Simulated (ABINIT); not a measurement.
# Quasiparticle gap of RbBr (Fm-3m) in ABINIT, part 2 of 2

Wanted: ground state, empty states, screening and self-energy for RbBr (Fm-3m).

ABINIT 10.8.3; PBE and many-body steps on it, plane waves. Known limits of the many-body steps: not at the basis limit; screening head approximate.

So far. Step 2 (Ground state): The gap is direct, at Γ. Step 3 (Bands along the symmetry lines): The gap is 4.202 eV, as in the run before at this level.

The database entry behind the starting cell differs from later determinations by our own check (about 0.5 % short), so it need not match the best structure at ambient conditions.

## 4. Empty states on the mesh, 4×4×4 mesh, 102 bands

Level of this step: DFT, PBE with spin-orbit coupling, plane waves, norm-conserving pseudopotentials (ABINIT).

The sums over transitions need many empty states on a uniform mesh; this step solves for them.

Input file run.abi:

```
acell 3*1.0 Angstrom
rprim 
  0.000000000000 3.427000000000 3.427000000000
  3.427000000000 0.000000000000 3.427000000000
  3.427000000000 3.427000000000 -0.000000000000
ntypat 2
znucl 37 35
natom 2
typat 1 2
xred 
  0.000000000000 0.000000000000 0.000000000000
  0.500000000000 0.500000000000 0.500000000000
pp_dirpath "pseudos"
pseudos "Rb.upf, Br.upf"
ecut 19
nspinor 2
ngkpt 4 4 4
nshiftk 1
shiftk 0 0 0
kptopt 1
chksymbreak 0
iscf -2
irdden 1
istwfk *1
nband 102
nbdbuf 8
tolwfr 1e-09
nstep 60
prtvol 0
indata_prefix "in"
outdata_prefix "out"
tmpdata_prefix "tmp"
```

The run is started by

```sh
OMP_NUM_THREADS=1 mpirun -n 4 abinit run.abi > log
```

Numbers of over 12 decimals in the logs are rounded to 6 here.

The program printed:

```text
.Version 10.8.3 of ABINIT. v10.8.2 released Aug 2026.

 Symmetries : space group Fm -3 m (#225); Bravais cF (face-center cubic)
[... echo of the input left out ...]
== DATASET  1 ==================================================================
-   mpi_nproc: 4, omp_nthreads: 1 (-1 if OMP is not activated)

--- !DatasetInfo
iteration_state: {dtset: 1, }
dimensions: {natom: 2, nkpt: 8, mband: 102, nsppol: 1, nspinor: 2, nspden: 1, mpw: 2180, }
cutoff_energies: {ecut:  19.0, pawecutdg:  -1.0, }
electrons: {nelect:   1.60000000E+01, charge:   0.00000000E+00, occopt:   1.00000000E+00, tsmear:   1.00000000E-02, }

 Real(R)+Recip(G) space primitive vectors, cartesian coordinates (Bohr,Bohr^-1):
 R(1)=  0.0000000  6.4760914  6.4760914  G(1)= -0.0772071  0.0772071  0.0772071
 R(2)=  6.4760914  0.0000000  6.4760914  G(2)=  0.0772071 -0.0772071  0.0772071
 R(3)=  6.4760914  6.4760914  0.0000000  G(3)=  0.0772071  0.0772071 -0.0772071
 Unit cell volume ucvol=  5.4321144E+02 bohr^3
 Angles (23,13,12)=  6.00000000E+01  6.00000000E+01  6.00000000E+01 degrees

 getcut: wavevector=  0.0000  0.0000  0.0000  ngfft=  36  36  36
         ecut(hartree)=     19.000   => boxcut(ratio)=   2.00324

--- Pseudopotential description ------------------------------------------------
- Rb Generated using ONCVPSP code by D. R. Hamann
- 37.00000   9.00000  180418                  znucl, zion, pspdat
12 -101130 2 -1 2308                          pspcod,pspxc,lmax,lloc,mmax
     nproj     2     4     3     0
     spin-orbit psp
        nprojso     4     4     0
  pspatm : epsatm=   34.46105612
         --- l  ekb(1:nproj) -->
             0   -0.468792    8.247800
             1    3.240685   -0.368723    0.000725   -0.000025
             2   -1.026272    0.984798    0.000151
  spin-orbit 1    0.151406   -0.071648    0.010355   -0.000768
  spin-orbit 2   -0.035381    0.013137    0.002870   -0.000993
 pspatm: atomic psp has been read  and splines computed

- Br Generated using ONCVPSP code by D. R. Hamann
- 35.00000   7.00000  180423                  znucl, zion, pspdat
12 -101130 2 -1 1110                          pspcod,pspxc,lmax,lloc,mmax
     nproj     2     3     3     0
     spin-orbit psp
        nprojso     4     4     0
  pspatm : epsatm=   11.65225461
         --- l  ekb(1:nproj) -->
             0    0.878030    8.455347
             1    5.296960    0.884184    0.010490
             2    2.601663    0.386433    0.000588
  spin-orbit 1    0.408712   -0.253934    0.061012   -0.000372
  spin-orbit 2    0.108928   -0.011508    0.005488   -0.000068
 pspatm: atomic psp has been read  and splines computed

--------------------------------------------------------------------------------

================================================================================
 prteigrs : about to open file out_EIG
 Non-SCF case, kpt    1 (  0.00000  0.00000  0.00000), residuals and eigenvalues=
  1.23E-10  5.22E-10  2.49E-10  7.51E-10  4.35E-10  6.20E-10  7.83E-11  1.24E-10
  6.12E-10  8.57E-10  2.61E-10  8.72E-10  2.34E-10  5.17E-10  8.58E-10  9.11E-10
  6.90E-11  7.94E-10  8.46E-11  1.07E-10  3.13E-10  4.17E-10  5.69E-11  2.30E-10
[...]
1.55E-09  1.00E-09  7.50E-10  7.76E-10  2.14E-05  2.89E-05
 -9.3537E-01 -9.3537E-01 -4.8576E-01 -4.8576E-01 -3.7211E-01 -3.7211E-01
 -3.3988E-01 -3.3988E-01 -3.3988E-01 -3.3988E-01 -5.0503E-02 -5.0503E-02
[...]
1.1898E+00  1.1898E+00  1.1909E+00  1.1909E+00  1.2201E+00  1.2205E+00
 prteigrs : prtvol=0 or 1, do not print more k-points.

--- !ResultsGS
iteration_state: {dtset: 1, }
comment   : Summary of ground state results
lattice_vectors:
- [  0.0000000,   6.4760914,   6.4760914, ]
- [  6.4760914,   0.0000000,   6.4760914, ]
- [  6.4760914,   6.4760914,  -0.0000000, ]
lattice_lengths: [   9.15858,    9.15858,    9.15858, ]
lattice_angles: [ 60.000,  60.000,  60.000, ] # degrees, (23, 13, 12)
lattice_volume:   5.4321144E+02
convergence: {deltae:  0.000E+00, res2:  0.000E+00, residm:  9.913E-10, diffor:  0.000E+00, }
etotal    :  -4.29411396E+01
entropy   :   0.00000000E+00
fermie    :  -3.22770342E-02
cartesian_stress_tensor: null
pressure_GPa: null
xred      :
- [  0.0000E+00,   0.0000E+00,   0.0000E+00, Rb]
- [  5.0000E-01,   5.0000E-01,   5.0000E-01, Br]
cartesian_forces: null
force_length_stats: {min: null, max: null, mean: null, }

 Integrated electronic density in atomic spheres:
 ------------------------------------------------
 Atom  Sphere_radius  Integrated_density
    1        2.00000          6.03906754
    2        2.00000          4.25620614
================================================================================

 ----iterations are completed or convergence reached----

 Mean square residual over all n,k,spin=   42.816E-11; max=  99.128E-11
 reduced coordinates (array xred) for    2 atoms
       0.000000000000      0.000000000000      0.000000000000
       0.500000000000      0.500000000000      0.500000000000

 cartesian coordinates (angstrom) at end:
    1      0.000000     0.000000     0.000000
    2      3.427000     3.427000     3.427000
 length scales=  1.889726125908  1.889726125908  1.889726125908 bohr
              =  1.000000000000  1.000000000000  1.000000000000 angstroms
 prteigrs : about to open file out_EIG
 Eigenvalues (hartree) for nkpt=   8  k points:
 kpt#   1, nband=102, wtk=  0.01563, kpt=  0.0000  0.0000  0.0000 (reduced coord)
[...]
1.11380    1.11380    1.11380    1.11380    1.14856    1.14856    1.18845    1.18845
   1.18845    1.18845    1.18845    1.18845    1.18909    1.18909    1.18909    1.18909
   1.18981    1.18981    1.19088    1.19088    1.22005    1.22046
 prteigrs : prtvol=0 or 1, do not print more k-points.

== END DATASET(S) ==============================================================
================================================================================

 -outvars: echo values of variables after computation  --------
            nband         102
             nkpt           8
          spgroup         225
 [... the other variables as echoed above ...]

 Calculation completed.
```

Elapsed: 69 s, on 4 MPI ranks of Arm Neoverse N1, shared host; peak memory 0.33 GiB.

This step gave:

```yaml
gap: 4.202 eV
k_of_the_valence_top: 0, 0, 0
k_of_the_conduction_bottom: 0, 0, 0
least_direct_gap: 4.202 eV
k_points_computed: 8
lowest_point_of_the_top_converged_band_above_the_valence_top: 31.91 eV
```

On this mesh the gap is 4.202 eV.

## 5. Screening, 4×4×4 mesh, 94 bands, screening to 98 eV

The RPA dielectric matrix is built and inverted for each q.

This step: RPA screening on PBE with spin-orbit coupling, plane waves, norm-conserving pseudopotentials.

Changes to run.abi since step 4:

```diff
@@ -21,10 +21,11 @@
 chksymbreak 0
-iscf -2
-irdden 1
 istwfk *1
-nband 102
-nbdbuf 8
-tolwfr 1e-09
-nstep 60
-prtvol 0
+occopt 1
+irdwfk 1
+optdriver 3
+nband 94
+ecuteps 3.6
+inclvkb 0
+awtr 1
+symchi 1
 indata_prefix "in"
```

The program printed:

```text
.Version 10.8.3 of ABINIT. v10.8.2 released Aug 2026.

 Symmetries : space group Fm -3 m (#225); Bravais cF (face-center cubic)
[... echo of the input left out ...]
== DATASET  1 ==================================================================
-   mpi_nproc: 4, omp_nthreads: 1 (-1 if OMP is not activated)

--- !DatasetInfo
iteration_state: {dtset: 1, }
dimensions: {natom: 2, nkpt: 8, mband: 94, nsppol: 1, nspinor: 2, nspden: 1, mpw: 2180, }
cutoff_energies: {ecut:  19.0, pawecutdg:  -1.0, }
electrons: {nelect:   1.60000000E+01, charge:   0.00000000E+00, occopt:   1.00000000E+00, tsmear:   1.00000000E-02, }

 SCREENING: Calculation of the susceptibility and dielectric matrices

 Based on a program developped by R.W. Godby, V. Olevano, G. Onida, and L. Reining.
 Incorporated in ABINIT by V. Olevano, G.-M. Rignanese, and M. Torrent.
.Using double precision arithmetic ; gwpc =  8

[... cell and pseudopotentials left out ...]
--------------------------------------------------------------------------------

 ==== K-mesh for the wavefunctions ====
 Number of points in the irreducible wedge :     8
[... list of points left out ...]
 Together with 48 symmetry operations and time-reversal symmetry
 yields    64 points in the full Brillouin Zone.

 ==== Q-mesh for the screening function ====
 Number of points in the irreducible wedge :     8
[... list of points left out ...]
 Together with 48 symmetry operations and time-reversal symmetry
 yields    64 points in the full Brillouin Zone.

 setmesh: FFT mesh size selected  =    25x   25x   25
          total number of points  =        15625

 vcoul_init : cutoff-mode = AUXILIARY_FUNCTION
 q-points for optical limit:   1
     1)      0.000010    0.000020    0.000030

- screening: taking advantage of time-reversal symmetry
- Maximum band index for partially occupied states nbvw = 16
- Remaining bands to be divided among processors   nbcw = 78
- Number of bands treated by each node ~19

 Number of electrons calculated from density =   16.0000; Expected =   16.0000
 average of density, n =  0.029454
 r_s =    2.0087
 omega_plasma =   16.5551 [eV]

 calculating chi0 at frequencies [eV] :
  1    0.000000E+00    0.000000E+00
  2    0.000000E+00    1.655507E+01

--------------------------------------------------------------------------------
  q-point number  1        q = ( 0.000000, 0.000000, 0.000000) [r.l.u.]
--------------------------------------------------------------------------------
[... chi0 elements left out ...]
 For q-point:  0.000010 0.000020 0.000030
  dielectric constant =   2.3137
  dielectric constant without local fields =   2.7697

  Average fulfillment of the sum rule on Im[epsilon] for q-point    1 :     61.94  [%]
[... wings left out ...]
  q-point number  2        q = ( 0.250000, 0.000000, 0.000000) [r.l.u.]
--------------------------------------------------------------------------------
[... chi0 elements left out ...]
  Average fulfillment of the sum rule on Im[epsilon] for q-point    2 :     82.87  [%]

 [... 6 further q-points ...]
```

It took 1.7 min on 4 MPI ranks; peak memory 0.9 GiB.

This step gave:

```
ε∞ with local fields, on this mesh, along the program's q direction : 2.314
the same without local fields                                       : 2.770
plasma frequency                                                    : 16.56 eV
plane waves in the screening matrix                                 : 169
```

Local fields lower ε∞ by 16 %.

## 6. Self-energy, 4×4×4 mesh, 94 bands, screening to 98 eV

The self-energy is evaluated for the states that the input lists, and the levels follow from it, in one-shot runs by the linearised quasiparticle equation.

This step: G0W0 on PBE with spin-orbit coupling, plane waves, norm-conserving pseudopotentials.

Changes to run.abi since step 5:

```diff
@@ -24,8 +24,15 @@
 irdwfk 1
-optdriver 3
+optdriver 4
 nband 94
+gwcalctyp 0
+ecutsigx 19
+symsigma 0
+nkptgw 1
+kptgw 
+  0.0000000000 0.0000000000 0.0000000000
+bdgw 
+  13 22
 ecuteps 3.6
-inclvkb 0
-awtr 1
-symchi 1
+irdscr 1
+ppmodel 1
 indata_prefix "in"
```

The program printed:

```text
.Version 10.8.3 of ABINIT. v10.8.2 released Aug 2026.

 Symmetries : space group Fm -3 m (#225); Bravais cF (face-center cubic)
[... echo of the input left out ...]
== DATASET  1 ==================================================================
-   mpi_nproc: 4, omp_nthreads: 1 (-1 if OMP is not activated)

--- !DatasetInfo
iteration_state: {dtset: 1, }
dimensions: {natom: 2, nkpt: 8, mband: 94, nsppol: 1, nspinor: 2, nspden: 1, mpw: 2180, }
cutoff_energies: {ecut:  19.0, pawecutdg:  -1.0, }
electrons: {nelect:   1.60000000E+01, charge:   0.00000000E+00, occopt:   1.00000000E+00, tsmear:   1.00000000E-02, }

 SIGMA: Calculation of the GW corrections

 Based on a program developped by R.W. Godby, V. Olevano, G. Onida, and L. Reining.
 Incorporated in ABINIT by V. Olevano, G.-M. Rignanese, and M. Torrent.
.Using double precision arithmetic ; gwpc =  8

[... cell and pseudopotentials left out ...]
--------------------------------------------------------------------------------

 ==== K-mesh for the wavefunctions ====
 Number of points in the irreducible wedge :     8
[... list of points left out ...]
 Together with 48 symmetry operations and time-reversal symmetry
 yields    64 points in the full Brillouin Zone.

 ==== Q-mesh for screening function ====
 Number of points in the irreducible wedge :     8
[... list of points left out ...]
 Together with 48 symmetry operations and time-reversal symmetry
 yields    64 points in the full Brillouin Zone.

 vcoul_init : cutoff-mode = AUXILIARY_FUNCTION
 q-points for optical limit:   1
     1)      0.000010    0.000020    0.000030
 setmesh: FFT mesh size selected  =    36x   36x   36
          total number of points  =        46656

 Number of electrons calculated from density =   16.0000; Expected =   16.0000
 average of density, n =  0.029454
 r_s =    2.0087
 omega_plasma =   16.5551 [eV]

 === KS Band Gaps ===
  >>>> For spin  1
   Minimum direct gap =   4.2023 [eV], located at k-point      :   0.0000  0.0000  0.0000
   Fundamental gap    =   4.2023 [eV], Top of valence bands at :   0.0000  0.0000  0.0000
                                       Bottom of conduction at :   0.0000  0.0000  0.0000
 SIGMA fundamental parameters:
 PLASMON POLE MODEL  1
 number of plane-waves for SigmaX                 2109
 number of plane-waves for SigmaC and W            169
 number of plane-waves for wavefunctions          2109
 number of bands                                    94
 number of independent spin polarizations            1
 number of spinorial components                      2
 number of k-points in IBZ                           8
 number of q-points in IBZ                           8
 number of symmetry operations                      48
 number of k-points in BZ                           64
 number of q-points in BZ                           64
 number of frequencies for dSigma/dE                 9
 frequency step for dSigma/dE [eV]                0.25
 number of omega for Sigma on real axis              0
 max omega for Sigma on real axis  [eV]           0.00
 zcut for avoiding poles [eV]                     0.10

 EPSILON^-1 parameters (SCR file):
 dimension of the eps^-1 matrix on file            169
 dimension of the eps^-1 matrix used               169
 number of plane-waves for wavefunctions          2109
 number of bands                                    94
 number of q-points in IBZ                           8
 number of frequencies                               2
 number of real frequencies                          1
 number of imag frequencies                          1

 matrix elements of self-energy operator (all in [eV])

 Perturbative Calculation

--- !SelfEnergy_ee
iteration_state: {dtset: 1, }
kpoint     : [   0.000,    0.000,    0.000, ]
spin       : 1
KS_gap     :    4.202
QP_gap     :    6.363
Delta_QP_KS:    2.161
data: !SigmaeeData |
     Band     E0 <VxcDFT>   SigX SigC(E0)      Z dSigC/dE  Sig(E)    E-E0       E
       13  -0.878 -12.619 -16.404   2.130   0.821  -0.219 -13.977  -1.358  -2.237
       14  -0.878 -12.619 -16.406   2.131   0.821  -0.219 -13.978  -1.359  -2.237
       15  -0.878 -12.619 -16.394   2.128   0.821  -0.219 -13.971  -1.352  -2.230
       16  -0.878 -12.619 -16.395   2.128   0.821  -0.219 -13.972  -1.353  -2.232
       17   3.324  -6.377  -2.897  -2.553   0.871  -0.148  -5.570   0.807   4.131
       18   3.324  -6.377  -2.897  -2.553   0.871  -0.148  -5.570   0.807   4.131
       19   6.238  -7.388  -3.246  -2.526   0.867  -0.153  -5.987   1.401   7.639
       20   6.238  -7.388  -3.245  -2.527   0.867  -0.153  -5.986   1.401   7.639
       21   6.238  -7.388  -3.248  -2.525   0.867  -0.153  -5.987   1.401   7.639
       22   6.238  -7.388  -3.247  -2.525   0.867  -0.153  -5.987   1.401   7.639

== END DATASET(S) ==============================================================
================================================================================

 -outvars: echo values of variables after computation  --------
           etotal      0.0000000000E+00
            nband          94
             nkpt           8
          spgroup         225
 [... the other variables as echoed above ...]

 Calculation completed.
```

The job ended after 99 s (4 MPI ranks; peak memory 0.8 GiB).

This step gave:

| Quantity | Value |
| --- | --- |
| G0W0 gap on the points computed | 6.361 eV |
| starting gap on the mesh | 4.202 eV |
| k of the valence top | 0, 0, 0 |
| k of the conduction bottom | 0, 0, 0 |
| Z at the valence top | 0.821 |
| Z at the conduction bottom | 0.871 |
| least direct G0W0 gap on the computed points | 6.361 eV |

The gap on the mesh goes from 4.20 eV to 6.36 eV, a correction of +2.16 eV.

Limits: finite bands, cutoff and mesh; screening head approximate. v1 is the top filled band, c1 the lowest empty one. Levels before and after the correction, in eV, zero at the valence-band top of each column:

```tsv
	conduction bottom	valence top
Kohn-Sham	4.20	0.00
G0W0	6.36	0.00
```

```tsv
	level	energy (eV)
Kohn-Sham	Γ v4-v3	0.000
Kohn-Sham	Γ v2-v1	0.000
Kohn-Sham	Γ c1-c2	4.202
Kohn-Sham	Γ c3-c6	7.116
G0W0	Γ v4-v3	-0.007
G0W0	Γ v2-v1	0.000
G0W0	Γ c1-c2	6.361
G0W0	Γ c3-c6	9.869
```

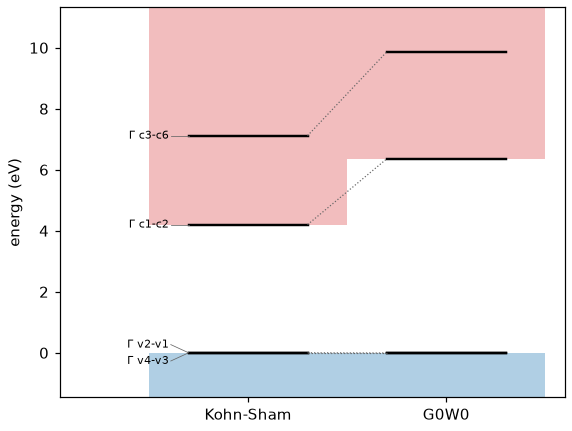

Levels before and after the correction. Shaded: valence and conduction bands.

## 7. Where the time went

Times are wall times on 4 MPI ranks of Arm Neoverse N1, shared host, good to a factor of about two.

```tsv
step	time	share	memory (GiB)
ground state	20 s	6 %	0.29
bands along the symmetry lines	42 s	13 %	0.3
empty states on the mesh	69 s	21 %	0.33
screening	1.7 min	31 %	0.9
self-energy	99 s	30 %	0.8
```

## 8. Results

```
PBE gap              : 4.20 eV, direct
G0W0 gap on the mesh : 6.36 eV
GW settings          : 4×4×4 mesh, 94 bands, screening to 98 eV, Godby-Needs plasmon pole
known limits         : not at the basis limit; screening head approximate
```

**Reading.** G0W0 moves the gap on the mesh from 4.20 eV to 6.36 eV (+2.16 eV), with Z of 0.82 and 0.87 at the edges. Local fields lower the RPA ε∞ on this mesh from 2.77 to 2.31. Only 1 of the mesh's irreducible points was corrected, so a valley elsewhere could overtake. Bands and cutoff are finite, so the gap is not at the basis limit. The miss can reach some tenths of an eV and take either sign; the mesh is an error of its own. In the G0W0 run levels were corrected at 1 k point alone, so a gap called «on the mesh» is the least over those, and an edge elsewhere would be missed. The long-wavelength limit of the screening leaves out the non-local commutator, which shifts ε∞.

[Paths, hosts, dates, memory and timing lines, banners, echoed tables and standing remarks are left out of the program output.]

[Logs are printed without paths, hosts, clocks, repeated set-up lines and the standing remarks that a program may print on its own settings, such as how far it seeks lower states.]

[Runs of the session that timed out or met a known fault of the program may be left out.]

[Hosts, paths, dates, database ids (printed as entryN), source tags and the programs' standing remarks are cut or masked in the printed files.]

[G0W0 gaps are taken among the corrected bands and points alone; a level outside them can change the order at an edge.]

[Where the unnamed code stands beside ABINIT at settings called matched, ABINIT's density can come from a denser mesh and the files from another edition; pairs whose starting gaps differed by over 0.03 eV were left out, so agreement reads better than it is.]
